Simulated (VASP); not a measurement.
# A VASP study of Fe5SiB2 (rev-vdW-DF2): structure first, properties next, part 6 of 8

What structure and properties does rev-vdW-DF2 give Fe5SiB2, and how near are they to the measured ones? The start is a computed cell from the Materials Project.

VASP 6.6.1; rev-vdW-DF2, spin-polarised from a ferromagnetic start; plane waves and PAW (Fe, Si, B).

Still holding for the runs below: The magnetic state follows from one typed start and may not be the lowest.

So far, moment of the cell, from the last line of the log (μB): step 2 (full relaxation (rev-vdW-DF2)) 15.6. The relaxed cell has a = 5.470, c = 10.199 Å (conventional setting).

## 6. Total and projected DOS (rev-vdW-DF2)

Here the states are counted by energy and projected on the atoms. The mesh is finer than in the run before.

INCAR

```
SYSTEM = Fe5SiB2
PREC = Accurate
ENCUT = 420
EDIFF = 1E-06
NELM = 100
ISMEAR = -5
SIGMA = 0.2
LREAL = .FALSE.
ALGO = Normal
GGA = MK
AGGAC = 0
LUSE_VDW = .TRUE.
PARAM1 = 0.1234
PARAM2 = 0.711357
ZAB_VDW = -1.8867
LASPH = .TRUE.
NBANDS = 104
ISPIN = 2
MAGMOM = 1.559 1.559 1.559 1.559 1.559 1.559 1.559 1.559 1.886 1.886 -0.071 -0.071 -0.103 -0.103 -0.103 -0.103
LMAXMIX = 4
LORBIT = 11
LWAVE = .FALSE.
LCHARG = .FALSE.
KPAR = 8
NEDOS = 2001
```

POSCAR

```
Fe5SiB2
1.0
   -2.7352438825      2.7352438825      5.0993441308
    2.7352438825     -2.7352438825      5.0993441308
    2.7352438825      2.7352438825     -5.0993441308
Fe Si B
10 2 4
Direct
    0.5308303156      0.0308303156      0.8347453457
    0.1960849699      0.6960849699      0.1652546543
    0.0308303156      0.1960849699      0.5000000000
    0.6960849699      0.5308303156      0.5000000000
    0.4691696844      0.9691696844      0.1652546543
    0.8039150301      0.3039150301      0.8347453457
    0.9691696844      0.8039150301      0.5000000000
    0.3039150301      0.4691696844      0.5000000000
    0.5000000000      0.5000000000      0.0000000000
    0.0000000000      0.0000000000      0.0000000000
    0.2500000000      0.2500000000      0.0000000000
    0.7500000000      0.7500000000      0.0000000000
    0.8788964707      0.3788964707      0.2577929414
    0.1211035293      0.6211035293      0.7422070586
    0.3788964707      0.1211035293      0.5000000000
    0.6211035293      0.8788964707      0.5000000000
```

KPOINTS

```
Automatic mesh
0
Gamma
9 9 9
0 0 0
```

The projector-augmented-wave data sets are Fe, Si and B (PBE family, release 64).

Run with:

```sh
mpirun -np 8 vasp_std
```

What it wrote:

```text
[... set-up lines as in an earlier step ...]
 entering main loop
       N       E                     dE             d eps       ncg     rms          rms(c)
DAV:   1     0.818272393084E+03    0.81827E+03   -0.30952E+04 31504   0.989E+02
DAV:   2    -0.181515768979E+02   -0.83642E+03   -0.74910E+03 31200   0.271E+02
DAV:   3    -0.119455709573E+03   -0.10130E+03   -0.83989E+02 32384   0.111E+02
DAV:   4    -0.124701111562E+03   -0.52454E+01   -0.51113E+01 37072   0.286E+01
DAV:   5    -0.124775726442E+03   -0.74615E-01   -0.74518E-01 36848   0.306E+00    0.521E+01
DAV:   6    -0.119518282414E+03    0.52574E+01   -0.94656E+01 40440   0.998E+01    0.499E+01
DAV:   7    -0.132070062302E+03   -0.12552E+02   -0.80891E+01 37344   0.115E+02    0.728E+01
DAV:   8    -0.102694301097E+03    0.29376E+02   -0.24309E+01 42472   0.640E+01    0.224E+01
DAV:   9    -0.101024327500E+03    0.16700E+01   -0.79635E+00 46720   0.281E+01    0.108E+01
DAV:  10    -0.100765013591E+03    0.25931E+00   -0.20532E+00 39136   0.119E+01    0.553E+00
DAV:  11    -0.100856886565E+03   -0.91873E-01   -0.29802E-01 36584   0.311E+00    0.411E+00
DAV:  12    -0.100946097898E+03   -0.89211E-01   -0.99275E-02 48384   0.234E+00    0.209E+00
DAV:  13    -0.100961228728E+03   -0.15131E-01   -0.24834E-02 46096   0.993E-01    0.109E+00
DAV:  14    -0.100959718552E+03    0.15102E-02   -0.42046E-03 46072   0.558E-01    0.542E-01
DAV:  15    -0.100960934758E+03   -0.12162E-02   -0.18976E-03 50864   0.403E-01    0.286E-01
DAV:  16    -0.100961156654E+03   -0.22190E-03   -0.12872E-03 35912   0.228E-01    0.196E-01
DAV:  17    -0.100961102199E+03    0.54455E-04   -0.65350E-05 44376   0.717E-02    0.144E-01
DAV:  18    -0.100961059058E+03    0.43140E-04   -0.38602E-05 48776   0.459E-02    0.875E-02
DAV:  19    -0.100961038448E+03    0.20610E-04   -0.15527E-05 46056   0.357E-02    0.454E-02
DAV:  20    -0.100961033910E+03    0.45380E-05   -0.10654E-05 40440   0.193E-02    0.208E-02
DAV:  21    -0.100961034018E+03   -0.10801E-06   -0.22118E-06 26264   0.758E-03
   1 F= -.10096103E+03 E0= -.10096103E+03  d E =0.000000E+00  mag=    15.8180
 -----------------------------------------------------------------------------
|                                                                             |
|           W    W    AA    RRRRR   N    N  II  N    N   GGGG   !!!           |
|           W    W   A  A   R    R  NN   N  II  NN   N  G    G  !!!           |
|           W    W  A    A  R    R  N N  N  II  N N  N  G       !!!           |
|           W WW W  AAAAAA  RRRRR   N  N N  II  N  N N  G  GGG   !            |
|           WW  WW  A    A  R   R   N   NN  II  N   NN  G    G                |
|           W    W  A    A  R    R  N    N  II  N    N   GGGG   !!!           |
|                                                                             |
|     Tetrahedron method does not include variations of the Fermi             |
|     occupations, so forces and stress will be inaccurate. We suggest        |
|     using a different smearing scheme ISMEAR = 1 or 2 for metals in         |
|     relaxations.                                                            |
|                                                                             |
 -----------------------------------------------------------------------------
```

The job ended after 9.3 min (8 MPI ranks of Intel Xeon 6975P-C (Granite Rapids), shared host; peak memory 14 GiB; 74 min of CPU time).

From OUTCAR (step 6):

```text
   k-points           NKPTS =     75   k-points in BZ     NKDIM =     75   number of bands    NBANDS=    104

   NELECT =     100.0000    total number of electrons

 E-fermi :   7.8988

 spin component 1
 k-point     1 :       0.0000    0.0000    0.0000
  band No.  band energies     occupation
    ...
     55       7.0885      1.00000
     56       7.1204      1.00000
     57       7.3942      1.00000
     58       7.4982      1.00000
     59       7.7957      1.19201
     60       8.3674      0.00000
     61       8.3674      0.00000
     62       8.4946      0.00000
     63       8.4946      0.00000
     64       9.0333      0.00000
    ...

 k-point     2 :       0.1111    0.0000   -0.0000
  band No.  band energies     occupation
    ...
     54       7.1295      1.00000
     55       7.1550      1.00000
     56       7.2379      1.00000
     57       7.4403      1.00000
     58       7.5044      1.00000
     59       7.8873      0.46560
     60       8.2373      0.00000
     61       8.3169      0.00000
     62       8.4674      0.00000
     63       8.5943      0.00000
    ...

Total vdW correction in eV:     13.3459205

  Total        0.1708608      0.1708608      0.4392332      0.0000000     -0.0000000     -0.0000000
  in kB        1.7938519      1.7938519      4.6114695      0.0000000     -0.0000000     -0.0000000
  external PRESSURE =       2.7330578 kB  Pullay stress =       0.0000000 kB

 POSITION                                       TOTAL-FORCE (eV/Angst)
 -----------------------------------------------------------------------------------
      0.91561      3.65085     -1.39255        -0.002792     -0.002792     -0.031038
      1.81963     -0.91561      3.70679         0.002792      0.002792     -0.031038
      1.81963      0.91561     -1.39255         0.002792     -0.002792     -0.031038
      0.91561      1.81963      3.70679        -0.002792      0.002792     -0.031038
      1.81963     -0.91561      6.49190         0.002792      0.002792      0.031038
      0.91561      3.65085      1.39255        -0.002792     -0.002792      0.031038
      0.91561      1.81963      6.49190        -0.002792      0.002792      0.031038
      1.81963      0.91561      1.39255         0.002792     -0.002792      0.031038
      0.00000      0.00000      5.09934        -0.000000      0.000000      0.000000
      0.00000      0.00000      0.00000        -0.000000      0.000000      0.000000
      0.00000      0.00000      2.54967        -0.000000      0.000000      0.000000
      0.00000      0.00000      7.64902        -0.000000      0.000000      0.000000
     -0.66250      2.07275      5.09934        -0.006837     -0.006837     -0.000000
      3.39774      0.66250      0.00000         0.006837      0.006837      0.000000
      0.66250      2.07275      0.00000         0.006837     -0.006837      0.000000
      2.07275      0.66250      5.09934        -0.006837      0.006837      0.000000
 -----------------------------------------------------------------------------------
    total drift:                                0.000000     -0.000000      0.000000

  FREE ENERGIE OF THE ION-ELECTRON SYSTEM (eV)
  ---------------------------------------------------
  free  energy   TOTEN  =      -100.9610340178 eV

  energy  without entropy=     -100.9610340178  energy(sigma->0) =     -100.96103402

Total vdW correction in eV:     13.3458961

 magnetization (x)
# of ion       s       p       d       tot
------------------------------------------
    1        0.001  -0.012   1.593   1.582
    2        0.001  -0.012   1.593   1.582
    3        0.001  -0.012   1.593   1.582
    4        0.001  -0.012   1.593   1.582
    5        0.001  -0.012   1.593   1.582
    6        0.001  -0.012   1.593   1.582
    7        0.001  -0.012   1.593   1.582
    8        0.001  -0.012   1.593   1.582
    9       -0.003  -0.011   1.908   1.894
   10       -0.003  -0.011   1.908   1.894
   11       -0.012  -0.058   0.000  -0.070
   12       -0.012  -0.058   0.000  -0.070
   13       -0.018  -0.085   0.000  -0.103
   14       -0.018  -0.085   0.000  -0.103
   15       -0.018  -0.085   0.000  -0.103
   16       -0.018  -0.085   0.000  -0.103
--------------------------------------------------
tot         -0.094  -0.577  16.564  15.892

[... 7 parts as in an earlier step ...]

[... 14 further parts left out ...]
```

With tetrahedra the forces and stress of a metal are not exact derivatives of the energy.

Numbers from this step:

```yaml
scf_cycles: 21
irreducible_k_points: 75
free_energy_toten: -100.9610 eV
fermi_energy: 7.899 eV
pressure: 0.2733 GPa
moment_of_the_cell_from_the_last_line_of_the_log: 15.82 μB
dos_at_the_fermi_level: 14.65 states/eV/cell
```

The density of states has structure finer than the step of the table below, so its rows give means over 1 eV, whole bins alone (the curve runs from -12.0 to 2.54 eV). Peaks (eV: height): total up -4.1: 14.0, -3.4: 23.5, -2.9: 14.3, -1.4: 21.7; total down -2.2: 17.4, -1.9: 14.9, 0.3: 15.3, 0.8: 13.3; Fe d up -3.4: 18.9, -2.9: 11.1, -1.4: 20.6, -0.8: 12.6; Fe d down -2.2: 14.5, -1.9: 11.6, 0.3: 14.5, 0.8: 12.5; Fe p up -4.8: 0.602, -4.1: 1.21, -3.4: 1.18, -2.9: 0.999.

States under -12.0 eV and over 2.5 eV are left out. Density of states against energy, zero at the Fermi level; means over each step; 7 of 16 lines; values in states/eV/cell:

| energy (eV) | total up | total down | Fe d up | Fe d down | Fe p up | Fe p down | B p up |
| --- | --- | --- | --- | --- | --- | --- | --- |
| -11 | 0.990 | 0.989 | 0.0438 | 0.0380 | 0.0963 | 0.0958 | 0.0305 |
| -10 | 1.31 | 1.23 | 0.118 | 0.0924 | 0.154 | 0.146 | 0.0488 |
| -9 | 1.31 | 1.37 | 0.159 | 0.131 | 0.178 | 0.189 | 0.0311 |
| -8 | 1.77 | 1.19 | 0.458 | 0.231 | 0.207 | 0.147 | 0.0931 |
| -7 | 1.32 | 1.36 | 0.347 | 0.290 | 0.112 | 0.156 | 0.140 |
| -6 | 3.10 | 2.27 | 1.16 | 0.550 | 0.251 | 0.218 | 0.365 |
| -5 | 4.17 | 2.68 | 2.22 | 0.924 | 0.323 | 0.269 | 0.410 |
| -4 | 9.79 | 5.00 | 6.40 | 2.20 | 0.784 | 0.579 | 0.661 |
| -3 | 10.5 | 6.37 | 8.32 | 3.43 | 0.616 | 0.709 | 0.186 |
| -2 | 8.27 | 10.7 | 7.56 | 8.48 | 0.104 | 0.580 | 0.0726 |
| -1 | 12.6 | 4.31 | 11.8 | 3.77 | 0.162 | 0.0969 | 0.0772 |
| 0 | 4.23 | 10.6 | 3.28 | 9.88 | 0.290 | 0.105 | 0.182 |
| 1 | 2.87 | 9.49 | 1.76 | 8.78 | 0.325 | 0.176 | 0.285 |
| 2 | 2.10 | 4.48 | 1.13 | 3.36 | 0.250 | 0.304 | 0.235 |

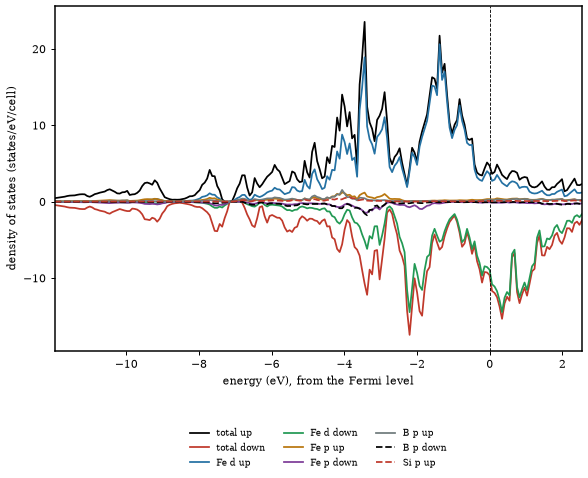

Density of states, plotted against energy. Down spins are drawn negative.

The finer mesh and the other smearing move the Fermi level by +0.00 eV from the 6×6×6 run, a small shift, which tests the Fermi level alone. Of the states within 0.3 eV of the Fermi level, the largest shares in the PAW spheres are Fe d 88 %. The rest lies in smaller channels or between the spheres.

[end of part 6 of 8]

[Lines on the potential files, build, host, timing and source positions are cut from VASP's logs without a mark.]

[Logs are printed without paths, hosts, clocks, repeated set-up lines and the standing remarks that a program may print on its own settings, such as how far it seeks lower states.]

[Hosts, paths, dates, database ids (printed as entryN), source tags and the programs' standing remarks are cut or masked in the printed files.]

[A measured line is paired with the nearest computed mode of its activity, which favours agreement.]

[In band tables of VASP the shares of atoms and orbitals are scaled to a sum of 1 inside the atoms' spheres.]
